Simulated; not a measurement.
# Run report: HfVF6, single-point calculation (part 1 of 2)

HfVF6 (Fm-3m, 8 atoms in the cell), computed with DFT PBEsol+U, spin-orbit coupling, plane waves, PAW, Ueff = 7 eV on V atom 2 d.

The structure derives from an entry of the Crystallography Open Database. It belongs to a series of runs on one base structure; here: spin-orbit coupling, direction held. Figures and captions count atoms from 1; the log counts them from 0 in places.

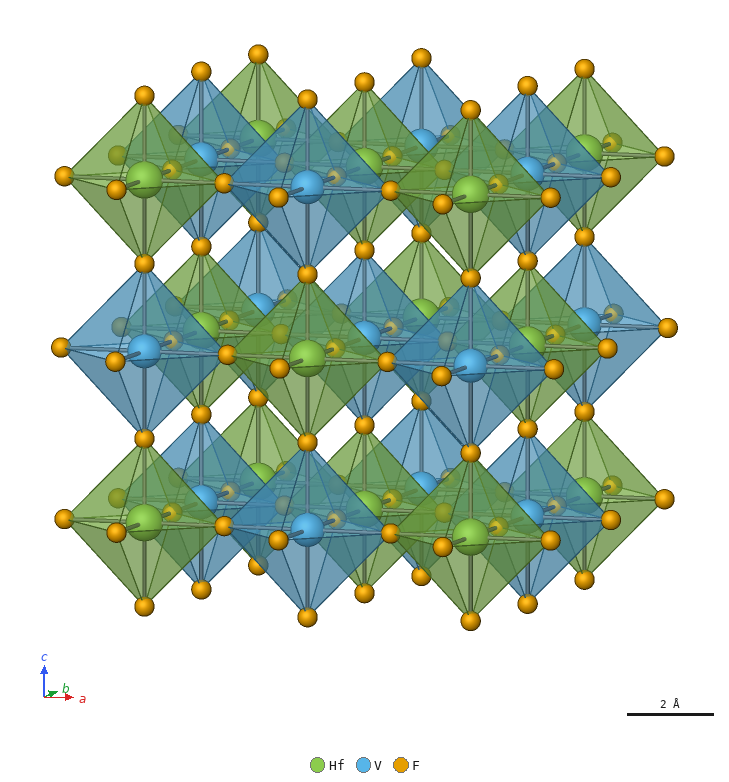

Fig. 1: The structure as given in the input (polyhedral view of the cell 4 times as large as that of the calculation, set on its symmetry axes, seen slightly off an axis; polyhedra are completed across the faces of the cell).

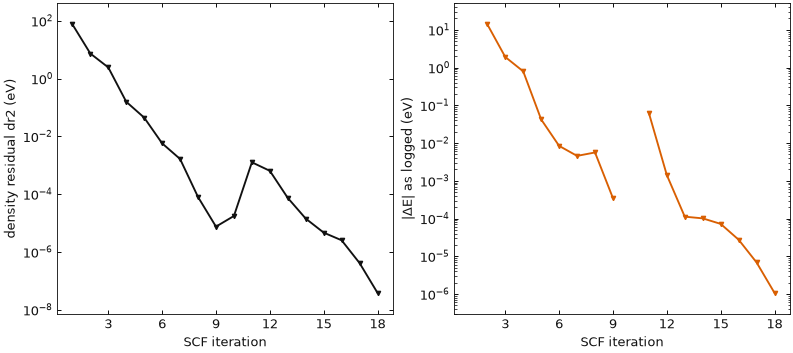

Fig. 2: Convergence of the self-consistent field: density residual dr2 and size of the energy change against the SCF iteration. The residual falls unevenly and jumps up by a factor of two or more 2 times on the way down.

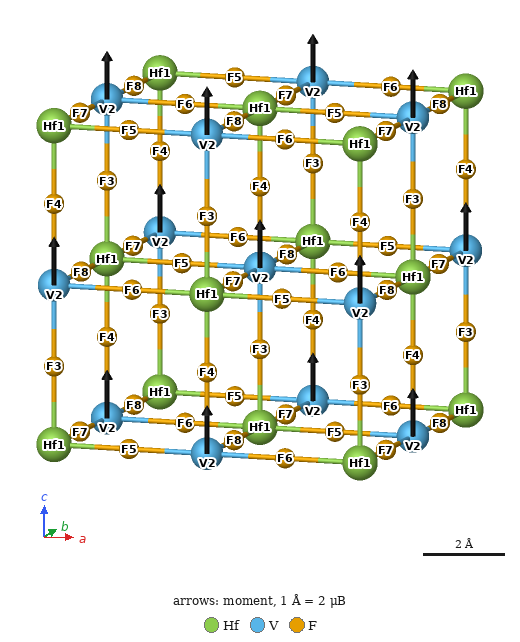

Fig. 3: Magnetic moments of the sites as black arrows (ball-and-stick view of the cell 4 times as large as that of the calculation, set on its symmetry axes, seen slightly off an axis; atoms are numbered from 1 in the order of the input); small moments hardly show. Site moments: V2 (2.45 μB); all 6 F atoms (0.11 μB). They are counted near the atoms and needn't add up to the moment of the cell.

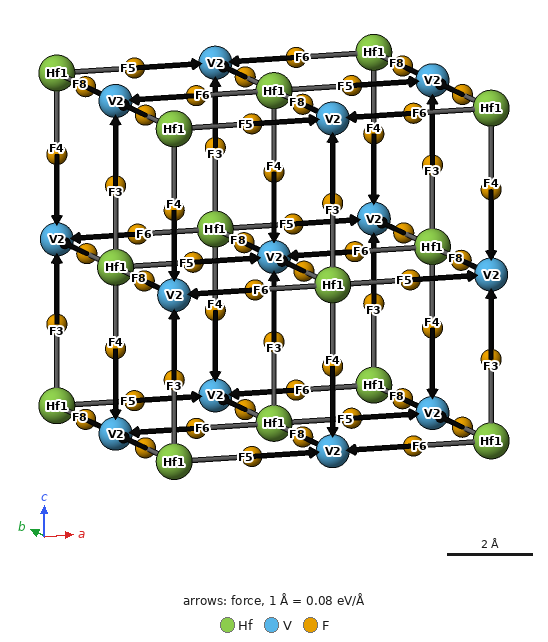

Fig. 4: Forces on the atoms as black arrows (ball-and-stick view of the cell 4 times as large as that of the calculation, set on its symmetry axes, seen slightly off an axis; atoms are numbered from 1 in the order of the input). The largest act on all 6 F atoms (0.14 eV/Å). The geometry is not a stationary point of this energy.

The input and output of the run follow.

**Input file**
```yaml
crystal:
  lattice:
    - [0.0, 4.02099997, 4.02099997]
    - [4.02099997, 0.0, 4.02099997]
    - [4.02099997, 4.02099997, 0.0]
  atoms:
    - { symbol: Hf, position: [0.0, 0.0, 0.0] }
    - { symbol: V, position: [0.5, 0.5, 0.5], spin: 3.0, spin_axis: [0.0, 0.0, 1.0] }
    - { symbol: F, position: [0.24491, 0.24491, 0.75509] }
    - { symbol: F, position: [0.75509, 0.75509, 0.24491] }
    - { symbol: F, position: [0.75509, 0.24491, 0.24491] }
    - { symbol: F, position: [0.24491, 0.75509, 0.75509] }
    - { symbol: F, position: [0.24491, 0.75509, 0.24491] }
    - { symbol: F, position: [0.75509, 0.24491, 0.75509] }
basis:
  ecutwfc: 420
  ecutrho_ratio: 4
kpoints:
  mp_grid: { grid: [4, 4, 4] }
hamiltonian:
  xc: pbesol
  hubbard:
    sites:
      - { site: 1, l: d, u_eff: 7.0, starting_ns: [{ occupation_matrix: s1 }] }
    occupation_matrices:
      s1:
        spinor_matrix:
          - [[0.02, 0.0], [0.0, 0.0], [0.0, 0.0], [0.0, 0.0], [0.0, 0.0], [0.0, 0.0], [0.0, 0.0], [0.0, 0.0], [0.0, 0.0], [0.0, 0.0]]
          - [[0.0, 0.0], [0.97, 0.0], [0.0, 0.0], [0.0, 0.0], [0.0, 0.0], [0.0, 0.0], [0.0, 0.0], [0.0, 0.0], [0.0, 0.0], [0.0, 0.0]]
          - [[0.0, 0.0], [0.0, 0.0], [0.97, 0.0], [0.0, 0.0], [0.0, 0.0], [0.0, 0.0], [0.0, 0.0], [0.0, 0.0], [0.0, 0.0], [0.0, 0.0]]
          - [[0.0, 0.0], [0.0, 0.0], [0.0, 0.0], [0.02, 0.0], [0.0, 0.0], [0.0, 0.0], [0.0, 0.0], [0.0, 0.0], [0.0, 0.0], [0.0, 0.0]]
          - [[0.0, 0.0], [0.0, 0.0], [0.0, 0.0], [0.0, 0.0], [0.97, 0.0], [0.0, 0.0], [0.0, 0.0], [0.0, 0.0], [0.0, 0.0], [0.0, 0.0]]
          - [[0.0, 0.0], [0.0, 0.0], [0.0, 0.0], [0.0, 0.0], [0.0, 0.0], [0.02, 0.0], [0.0, 0.0], [0.0, 0.0], [0.0, 0.0], [0.0, 0.0]]
          - [[0.0, 0.0], [0.0, 0.0], [0.0, 0.0], [0.0, 0.0], [0.0, 0.0], [0.0, 0.0], [0.02, 0.0], [0.0, 0.0], [0.0, 0.0], [0.0, 0.0]]
          - [[0.0, 0.0], [0.0, 0.0], [0.0, 0.0], [0.0, 0.0], [0.0, 0.0], [0.0, 0.0], [0.0, 0.0], [0.02, 0.0], [0.0, 0.0], [0.0, 0.0]]
          - [[0.0, 0.0], [0.0, 0.0], [0.0, 0.0], [0.0, 0.0], [0.0, 0.0], [0.0, 0.0], [0.0, 0.0], [0.0, 0.0], [0.02, 0.0], [0.0, 0.0]]
          - [[0.0, 0.0], [0.0, 0.0], [0.0, 0.0], [0.0, 0.0], [0.0, 0.0], [0.0, 0.0], [0.0, 0.0], [0.0, 0.0], [0.0, 0.0], [0.02, 0.0]]
    ns_hold: { iters: 8 }
scf:
  occupations: { method: gaussian, width: 0.05 }
  lower_state_search: "off"
  max_iter: 150
output:
  forces: true
  stress: true
  eigenvalues: true
  populations: true
  hubbard: { sites: [{ site: 1, l: d }] }
magnetization:
  noncollinear: true
  spin_orbit: true
  spin_locking: { lock_directions: true }
```

Command:
```bash
dft run input.yaml --threads 4 --pin off --max-ram 6144MiB --backend cpu --events-out ev --progress --plain --runs-dir out
```

**Output**
```
Warning: output.stress: scf.convergence.dr2_threshold = 1e-7 eV (the SCF's general default) is looser than the 8e-10 eV advised for a printed stress (1e-10 eV for each atom of the cell: 8). What an SCF threshold leaves in a stress goes as its square root, and in the free energy as the threshold itself, and one threshold admits the most on a small cell: of the crystals measured, under no hybrid functional and no lock of the moments, on runs that ended without the residual-converged pass, on stresses that held no estimate of that error, the worst erred by over 100 MPa in a component at 1e-7 eV an atom and by under 5 at 1e-10. Set scf.convergence.dr2_threshold to 8e-10 eV or tighter. The threshold is an SCF's pass mark: one that does not reach it within its budget of iterations ends unconverged, or closes short of it on a stop that the run arms, and scf.convergence.dr2_threshold's page says what that costs each kind of run
Warning: output.stress: the lock of the moments that magnetization.spin_locking holds to the close lets an SCF meet its threshold on dr2 anywhere within the lock's freeze window, and the stress can move with the moments there: no threshold on dr2 bounds that. The window is the square root of the freeze energy over magnetization.spin_locking.lambda. Set magnetization.spin_locking.freeze_energy_tol to 1e-7 of magnetization.spin_locking.lambda or tighter (1e-7 eV at magnetization.spin_locking.lambda's default), and hold the SCF's own gates tight with it: the threshold on dr2 and, on a non-collinear run, whose gate on the magnetisation can be let go, scf.convergence.magnetization_residual_energy_tol, under 2e-7 eV over the cell's volume in cubic angstroms (a run under these bars is not thereby shown to hold its stress)
Hf: projections on atomic orbitals take those of the free atom [Kr 4d10] 4f14 5s2 5p6 5d2 6s2, of charge +0.00 (hamiltonian.pseudopotentials.projection_atoms); the dataset's partial waves leave at most 1.3e-6 of an orbital's norm unspanned inside its sphere
V: projections on atomic orbitals take those of the free atom [Ne] 3s2 3p6 3d3 4s2, of charge +0.00 (hamiltonian.pseudopotentials.projection_atoms); the dataset's partial waves leave at most 4.1e-10 of an orbital's norm unspanned inside its sphere
F: projections on atomic orbitals take those of the free atom [He] 2s2 2p5, of charge +0.00 (hamiltonian.pseudopotentials.projection_atoms); the dataset's partial waves leave at most 2.6e-12 of an orbital's norm unspanned inside its sphere
Engine: dft, x86_64-unknown-linux-gnu
Pseudopotentials: kind: paw_fr
Pseudopotential: Hf, paw_fr, valence charge 26, recommended cutoff 420 eV (normal), Hf.paw#standard-fr
Pseudopotential: V, paw_fr, valence charge 13, recommended cutoff 420 eV (normal), V.paw#standard-fr
Pseudopotential: F, paw_fr, valence charge 7, recommended cutoff 420 eV (normal), F.paw#standard-fr
Functional definition: PBEsol
  exchange = pbesol_x
  correlation = pbesol_c
Crystal: 8 atoms, lattice volume = 130.027 Å³
Basis set: ecut = 420 eV, 2637 PW (Γ), exchange–correlation on 80×80×80 points (8 copies of the dense FFT grid, shifted against one another)
Bands: 98, of which v1, the nominal top of the filled ones, is band 81 counted from 1 (80 counted from 0)
Symmetry: 8 space group operations + 8 with time reversal
Magnetic group: BNS 139.537 (UNI 1197), of the structure as read, at distance tolerance 5.1e-5 Å
k-points: 13 of 64 (time reversal used)
Projection manifold: j_resolved (fully-relativistic pseudo-atomic orbitals)
Non-local potential: Hf, projectors of the file, l = 0: 3, l = 1: 4, l = 2: 4, l = 3: 6
Non-local potential: V, projectors of the file, l = 0: 3, l = 1: 4, l = 2: 6, l = 3: 2
Non-local potential: F, projectors of the file, l = 0: 2, l = 1: 4, l = 2: 2
PAW form: soft (Blöchl's): semilocal exchange-correlation on the pseudo side does not see the compensation charge
PAW frozen core: Hf, regenerated for the run's functional, and the local potential with it (the file was generated under x = pbe(κ = 0.804, μ = 0.2195149727645171), c = pbe(β = 0.06672455060314922))
PAW frozen core: V, regenerated for the run's functional, and the local potential with it (the file was generated under x = pbe(κ = 0.804, μ = 0.2195149727645171), c = pbe(β = 0.06672455060314922))
PAW frozen core: F, regenerated for the run's functional, and the local potential with it (the file was generated under x = pbe(κ = 0.804, μ = 0.2195149727645171), c = pbe(β = 0.06672455060314922))
PAW one-centre angular grid: Hf, 590 points (default); XC on 64 Gauss nodes
PAW one-centre angular grid: V, 590 points (default); XC on 64 Gauss nodes
PAW one-centre angular grid: F, 110 points (default); XC on 64 Gauss nodes
Initial density: superposition of atomic densities (chi_scale 0.1, normalization cell, long waves kept (reshape's long-wave potential 0.05 eV rms))
Starting moments: Σ|m| = 3 μB on 1 of 8 sites
Initial wavefunctions: pseudopotential atomic-orbital guess
Functional: x = pbesol(κ = 0.804, μ = 0.12345679012345678), c = pbesol(β = 0.046)
```

The run behind this (8 atoms in its input) needed 47 s (wall time) on 4 threads of Intel Xeon at 2.7 GHz, with a peak memory of 1.5 GiB. The host was shared with other jobs. The program was a development build.
